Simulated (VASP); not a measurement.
**AlNi: single-point calculation (part 1 of 2)**

AlNi (6 atoms in the cell), computed with Kohn-Sham DFT of a periodic cell, PBEsol, VASP PAW PBE potentials, recommended, spin-polarised (VASP 6.6.1).

The structure derives from a Materials Project entry. It belongs to a series of runs on one base structure; here: 0 of 3 Ni sites taken by Pt, cell and atoms relaxed.

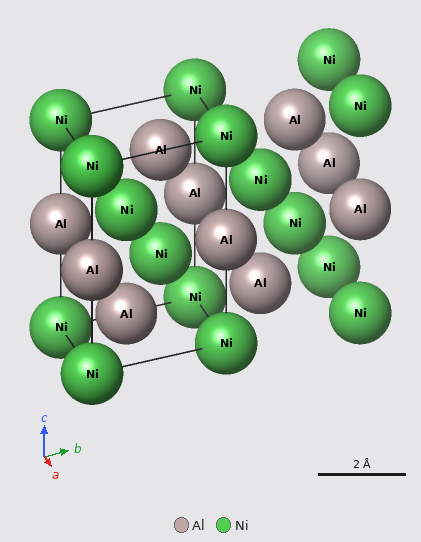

Figure 1. The structure as given in the input (spheres-only view of the cell of the calculation, repeated 1 × 2 × 1, seen slightly off an axis).

Key numbers

```csv
quantity,value
outcome,converged
space group (tolerance 0.01 Å),Pm-3m (221)
electrons treated,39
free energy,−34.7658 eV
Fermi energy,10.167 eV
gap on the k-point mesh,none (metallic)
net moment of the cell,0.00 μB
pressure,0.11 GPa
largest force (length of the vector),under 0.001 eV/Å
hardware,"1 thread of Intel Xeon (Granite Rapids), 64 GiB of memory available, shared host"
wall time,5.1 min
peak memory,0.5 GiB
```

INCAR
```
SYSTEM = AlNi
ALGO = Normal ; EDIFF = 1E-7
ENCUT = 520 ; GGA = PS
ISIF = 2 ; ISMEAR = 0
ISPIN = 2 ; LASPH = .TRUE.
LCHARG = .FALSE. ; LMAXMIX = 4
LORBIT = 11 ; LREAL = .FALSE.
LWAVE = .FALSE. ; MAGMOM = 0 0 0 2 2 2
NBANDS = 32 ; NELM = 150
PREC = Accurate ; SIGMA = 0.1
```

KPOINTS
```
k-points
0
G
  12 12 8
  0 0 0
```

POSCAR
```
AlNi
1.0
    0.0000000000     -2.8623511850      2.8623511850
   -2.8623511850      2.8623511850      0.0000000000
   -2.8623511850     -2.8623511850     -2.8623511850
Al Ni
3 3
Direct
    0.6666666667      0.3333333333      0.1666666667
    0.3333333333      0.6666666667      0.8333333333
    0.0000000000      0.0000000000      0.5000000000
    0.0000000000      1.0000000000      0.0000000000
    0.6666666667      0.3333333333      0.6666666667
    0.3333333333      0.6666666667      0.3333333333
```

Launched with:
```bash
cat potpaw_PBE.64/Al/POTCAR potpaw_PBE.64/Ni/POTCAR > POTCAR
mpirun -np 1 vasp_std > vasp.out
```

OSZICAR
```
N       E                     dE             d eps       ncg     rms          rms(c)
DAV:   1     0.223971275393E+03    0.22397E+03   -0.15924E+04 16848   0.138E+03
DAV:   2    -0.237580850109E+02   -0.24773E+03   -0.23266E+03 16936   0.293E+02
DAV:   3    -0.385869860778E+02   -0.14829E+02   -0.14370E+02 20128   0.875E+01
DAV:   4    -0.389000181167E+02   -0.31303E+00   -0.31261E+00 19384   0.118E+01
DAV:   5    -0.389119965122E+02   -0.11978E-01   -0.11978E-01 20880   0.215E+00    0.259E+01
DAV:   6    -0.472739203677E+02   -0.83619E+01   -0.77852E+01 19400   0.143E+02    0.329E+01
DAV:   7    -0.348350835449E+02    0.12439E+02   -0.28515E+01 19408   0.854E+01    0.448E+00
DAV:   8    -0.348066061518E+02    0.28477E-01   -0.19467E+00 24152   0.144E+01    0.231E+00
DAV:   9    -0.347656139070E+02    0.40992E-01   -0.13414E-01 23544   0.412E+00    0.115E+00
DAV:  10    -0.347675418195E+02   -0.19279E-02   -0.49277E-03 22952   0.833E-01    0.558E-01
DAV:  11    -0.347649137645E+02    0.26281E-02   -0.41353E-03 23816   0.701E-01    0.315E-01
DAV:  12    -0.347658266695E+02   -0.91290E-03   -0.10208E-03 20800   0.468E-01    0.110E-01
DAV:  13    -0.347657982129E+02    0.28457E-04   -0.66638E-05 21256   0.103E-01    0.643E-02
DAV:  14    -0.347657919308E+02    0.62821E-05   -0.16871E-05 23800   0.548E-02    0.308E-02
DAV:  15    -0.347657917467E+02    0.18407E-06   -0.62642E-06 24000   0.283E-02    0.313E-03
DAV:  16    -0.347657917668E+02   -0.20032E-07   -0.40522E-07 16672   0.428E-03
   1 F= -.34765792E+02 E0= -.34760243E+02  d E =-.110978E-01  mag=    -0.0001
```

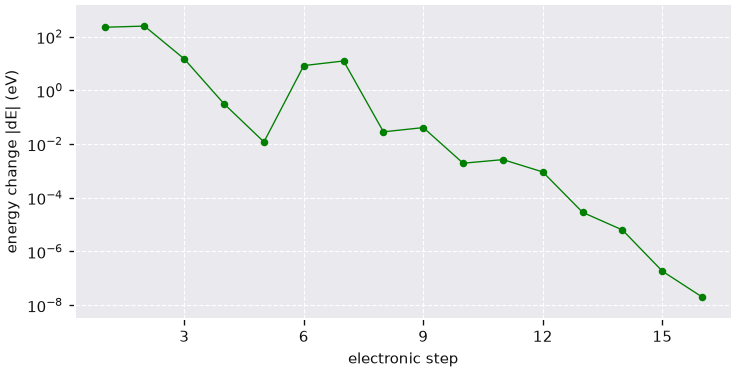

Figure 2. Convergence of the self-consistent field: energy change |dE| against the electronic step. It takes 16 electronic steps. The density is held fixed in the first few steps, and dE rises again when its update begins.

Parts of OUTCAR
```
SYSTEM = AlNi
   EDIFF = 1E-7
   ENCUT = 520
   GGA = PS
   ISIF = 2
   ISMEAR = 0
   ISPIN = 2
   LASPH = .TRUE.
   LORBIT = 11
   LREAL = .FALSE.
   NELM = 150
   PREC = Accurate

 ion  position               nearest neighbor table
   1  0.667  0.333  0.167-   6 2.48   6 2.48   4 2.48   5 2.48   5 2.48   4 2.48   4 2.48   6 2.48
                             3 2.86   2 2.86   2 2.86   3 2.86   3 2.86   2 2.86
   2  0.333  0.667  0.833-   5 2.48   5 2.48   4 2.48   6 2.48   6 2.48   4 2.48   4 2.48   5 2.48
                             3 2.86   3 2.86   3 2.86   1 2.86   1 2.86   1 2.86
   3  0.000  0.000  0.500-   5 2.48   6 2.48   4 2.48   4 2.48   5 2.48   6 2.48   5 2.48   6 2.48
                             1 2.86   2 2.86   1 2.86   2 2.86   2 2.86   1 2.86
   4  0.000  0.000  0.000-   1 2.48   2 2.48   3 2.48   3 2.48   1 2.48   2 2.48   1 2.48   2 2.48
                             6 2.86   5 2.86   5 2.86   5 2.86   6 2.86   6 2.86
   5  0.667  0.333  0.667-   2 2.48   2 2.48   3 2.48   1 2.48   1 2.48   3 2.48   3 2.48   2 2.48
                             4 2.86   4 2.86   6 2.86   6 2.86   4 2.86   6 2.86
   6  0.333  0.667  0.333-   1 2.48   1 2.48   3 2.48   2 2.48   2 2.48   3 2.48   3 2.48   1 2.48
                             4 2.86   5 2.86   4 2.86   4 2.86   5 2.86   5 2.86

  LATTYP: Found a hexagonal cell.
 ALAT       =     4.0479758661
 C/A-ratio  =     1.2247448714

  Lattice vectors:

 A1 = (   0.0000000000,  -2.8623511850,   2.8623511850)
 A2 = (  -2.8623511850,   2.8623511850,   0.0000000000)
 A3 = (  -2.8623511850,  -2.8623511850,  -2.8623511850)

Analysis of symmetry for initial positions (statically):
=====================================================================
 Subroutine PRICEL returns following result:

  LATTYP: Found a simple cubic cell.
 ALAT       =     2.8623511856

  Lattice vectors:

 A1 = (   0.0000000000,  -2.8623511856,   0.0000000000)
 A2 = (  -2.8623511850,  -0.0000000006,   0.0000000000)
 A3 = (   0.0000000000,   0.0000000011,  -2.8623511850)

   3 primitive cells build up your supercell.

 Routine SETGRP: Setting up the symmetry group for a
 hexagonal supercell.

 Subroutine GETGRP returns: Found 12 space group operations
 (whereof 12 operations were pure point group operations)
 out of a pool of 24 trial point group operations.

The static configuration has the point symmetry D_3d.

Analysis of symmetry for dynamics (positions and initial velocities):
=====================================================================
 Subroutine PRICEL returns following result:

  LATTYP: Found a simple cubic cell.
 ALAT       =     2.8623511856

  Lattice vectors:

 A1 = (   0.0000000000,  -2.8623511856,   0.0000000000)
 A2 = (  -2.8623511850,  -0.0000000006,   0.0000000000)
 A3 = (   0.0000000000,   0.0000000011,  -2.8623511850)

   3 primitive cells build up your supercell.

 Routine SETGRP: Setting up the symmetry group for a
 hexagonal supercell.

 Subroutine GETGRP returns: Found 12 space group operations
 (whereof 12 operations were pure point group operations)
 out of a pool of 24 trial point group operations.

The dynamic configuration has the point symmetry D_3d.

Analysis of structural, dynamic, and magnetic symmetry:
=====================================================================
 Subroutine PRICEL returns following result:

  LATTYP: Found a simple cubic cell.
 ALAT       =     2.8623511856

  Lattice vectors:

 A1 = (   0.0000000000,  -2.8623511856,   0.0000000000)
 A2 = (  -2.8623511850,  -0.0000000006,   0.0000000000)
 A3 = (   0.0000000000,   0.0000000011,  -2.8623511850)

   3 primitive cells build up your supercell.

 Routine SETGRP: Setting up the symmetry group for a
 hexagonal supercell.

 Subroutine GETGRP returns: Found 12 space group operations
 (whereof 12 operations were pure point group operations)
 out of a pool of 24 trial point group operations.

The overall configuration has the point symmetry D_3d.

 Subroutine INISYM returns: Found 12 space group operations
 (whereof 12 operations are pure point group operations),
 and found     3 'primitive' translations

----------------------------------------------------------------------------------------

                                     Primitive cell

  volume of cell :      23.4514

  direct lattice vectors                    reciprocal lattice vectors
     0.000000000 -2.862351186  0.000000000     0.000000000 -0.349363141 -0.000000000
    -2.862351185 -0.000000001  0.000000000    -0.349363141  0.000000000  0.000000000
     0.000000000  0.000000001 -2.862351185     0.000000000  0.000000000 -0.349363141

  length of vectors
     2.862351186  2.862351185  2.862351185     0.349363141  0.349363141  0.349363141

  position of ions in fractional coordinates (direct lattice)
     0.500000000  0.500000000  0.500000000
     0.000000000  0.000000000  0.000000000

  ion indices of the primitive-cell ions
   primitive index   ion index
                 1           1
                 2           4

----------------------------------------------------------------------------------------

 KPOINTS: k-points

Automatic generation of k-mesh.
 Grid dimensions read from file:
 generate k-points for:   12   12    8

 Generating k-lattice:

  Cartesian coordinates                     Fractional coordinates (reciprocal lattice)
    -0.009704532 -0.009704532  0.019409063     0.083333333  0.000000000  0.000000000
    -0.019409063  0.009704532  0.009704532     0.000000000  0.083333333  0.000000000
    -0.014556798 -0.014556798 -0.014556798     0.000000000  0.000000000  0.125000000

  Length of vectors
     0.023771151  0.023771151  0.025213113

  Shift w.r.t. Gamma in fractional coordinates (k-lattice)
     0.000000000  0.000000000  0.000000000

 Subroutine IBZKPT returns following result:
 ===========================================

 Found    131 irreducible k-points:

 Following reciprocal coordinates:
            Coordinates               Weight
  0.000000  0.000000  0.000000      1.000000
  0.083333  0.000000  0.000000      6.000000
  0.166667  0.000000  0.000000      6.000000
  0.250000  0.000000  0.000000      6.000000
  0.333333  0.000000  0.000000      6.000000
  0.416667  0.000000  0.000000      6.000000
  0.500000  0.000000  0.000000      3.000000
  0.083333  0.083333  0.000000      6.000000
  0.166667  0.083333  0.000000     12.000000
  0.250000  0.083333 -0.000000     12.000000
  0.333333  0.083333  0.000000     12.000000
  0.416667  0.083333  0.000000     12.000000
  0.166667  0.166667  0.000000      6.000000
  0.250000  0.166667  0.000000     12.000000
  0.333333  0.166667 -0.000000     12.000000
  0.416667  0.166667  0.000000      6.000000
  0.250000  0.250000  0.000000      6.000000
  0.333333  0.250000  0.000000     12.000000
  0.333333  0.333333  0.000000      2.000000
  0.000000  0.000000  0.125000      2.000000
  0.083333  0.000000  0.125000      6.000000
  0.000000  0.083333  0.125000      6.000000
  0.166667  0.000000  0.125000      6.000000
  0.000000  0.166667  0.125000      6.000000
 [... further k-points ...]
   k-points           NKPTS =    131   k-points in BZ     NKDIM =    131   number of bands    NBANDS=     32
   number of dos      NEDOS =    301   number of ions     NIONS =      6
   total plane-waves  NPLWV =  36000
   dimension x,y,z NGX =    30 NGY =   30 NGZ =   40
   dimension x,y,z NGXF=    60 NGYF=   60 NGZF=   80
   ions per type =               3   3
   NGX,Y,Z   is equivalent  to a cutoff of  12.32, 12.32, 13.41 a.u.
   NGXF,Y,Z  is equivalent  to a cutoff of  24.64, 24.64, 26.83 a.u.
 SYSTEM =  AlNi
   PREC   = accura    normal or accurate (medium, high low for compatibility)
   ISTART =      0    job   : 0-new  1-cont  2-samecut
   ICHARG =      2    charge: 1-file 2-atom 10-const
   ISPIN  =      2    spin polarized calculation?
   LNONCOLLINEAR =      F non collinear calculations
   LSORBIT =      F    spin-orbit coupling
   LASPH  =      T    aspherical Exc in radial PAW
   ENCUT  =  520.0 eV  38.22 Ry    6.18 a.u.   7.53  7.53  9.22*2*pi/ulx,y,z
   NELM   =    150;   NELMIN=  2; NELMDL= -5     # of ELM steps
   EDIFF  = 0.1E-06   stopping-criterion for ELM
   LREAL  =      F    real-space projection
   EDIFFG = 0.1E-05   stopping-criterion for IOM
   NSW    =      0    number of steps for IOM
   IBRION =     -1    ionic relax: 0-MD 1-quasi-New 2-CG
   NFREE  =      0    steps in history (QN), initial steepest desc. (CG)
   ISIF   =      2    stress and relaxation
   ISYM   =      2    0-nonsym 1-usesym 2-fastsym
   POTIM  = 0.5000    time-step for ionic-motion
   TEBEG  =    0.0;   TEEND  =   0.0 temperature during run
   PSTRESS=    0.0 pullay stress
   NELECT =      39.0000    total number of electrons
   NUPDOWN=      -1.0000    fix difference up-down
   EMIN   =  10.00;   EMAX   =-10.00  energy-range for DOS
   EFERMI =   0.00;   METHOD = LEGACY
   ISMEAR =     0;   SIGMA  =   0.10  broadening in eV -4-tet -1-fermi 0-gaus
   EFERMI_NEDOS =   21; number of points for ismear=-14 and -15
   IALGO  =     38    algorithm
   IMIX   =      4    mixing-type and parameters
     AMIX     =   0.40;   BMIX     =  1.00
     AMIX_MAG =   1.60;   BMIX_MAG =  1.00
  volume/ion in A,a.u.               =      11.73        79.13
  Fermi-wavevector in a.u.,A,eV,Ry     =   1.344827  2.541354 24.606942  1.808559
  Thomas-Fermi vector in A             =   2.472789
   LORBIT       =     11    0 simple, 1 ext, 2 COOP (PROOUT), +10 PAW based schemes
   GGA     = PS    functional components
   LHFCALC =     F    Hartree Fock is set to
   AEXX    =    0.0000 exact exchange contribution
   IVDW    =     0    specifies the selected vdW correction
   LEPSILON=     F    determine dielectric tensor
   LRPA    =     F    only Hartree local field effects (RPA)
 spin polarized calculation
 Gauss-broadening in eV      SIGMA  =   0.10
  energy-cutoff  :      520.00
  volume of cell :       70.35
 maximum number of plane-waves:      1926
   NGX = 15   NGY = 15   NGZ = 19

 number of electron      38.9999968 magnetization       0.0006757

 number of electron      38.9999968 magnetization      -0.0000877

 Free energy of the ion-electron system (eV)
  ---------------------------------------------------
  ext. energy  EPLUGINS =         0.00000000
  ---------------------------------------------------
  free energy    TOTEN  =       -34.76579177 eV

  energy without entropy =      -34.75469398  energy(sigma->0) =      -34.76024287

 E-fermi :  10.1672     XC(G=0): -12.2608     alpha+bet :-18.1044

 val. band max:       10.1527947873   @ k =  -0.1667   0.4167   0.1250
 cond. band min:      10.1754031124   @ k =  -0.2500  -0.4167   0.1250
 fundamental gap:      0.0226083250
 Fermi energy:        10.1671987929

 spin component 1

 k-point     1 :       0.0000    0.0000    0.0000
  band No.  band energies     occupation
      1      -1.1183      1.00000
      2       4.2108      1.00000
      3       4.2108      1.00000
      4       6.5292      1.00000
      5       6.5292      1.00000
      6       6.5292      1.00000
      7       6.5292      1.00000
      8       6.8265      1.00000
      9       6.8265      1.00000
     10       8.1888      1.00000
     11       8.1888      1.00000
     12       8.2898      1.00000
     13       8.2898      1.00000
     14       8.2898      1.00000
     15       8.2898      1.00000
     16       8.5751      1.00000
     17       8.5751      1.00000
     18       8.5766      1.00000
     19      12.1455      0.00000
     20      12.1455      0.00000
     21      12.1455      0.00000
     22      12.1455      0.00000
     23      14.2105      0.00000
     24      14.2105      0.00000
     25      15.7350      0.00000
     26      15.7350      0.00000
     27      15.7360      0.00000
     28      17.6384      0.00000
     29      17.6384      0.00000
     30      17.6384      0.00000
     31      17.6384      0.00000
```
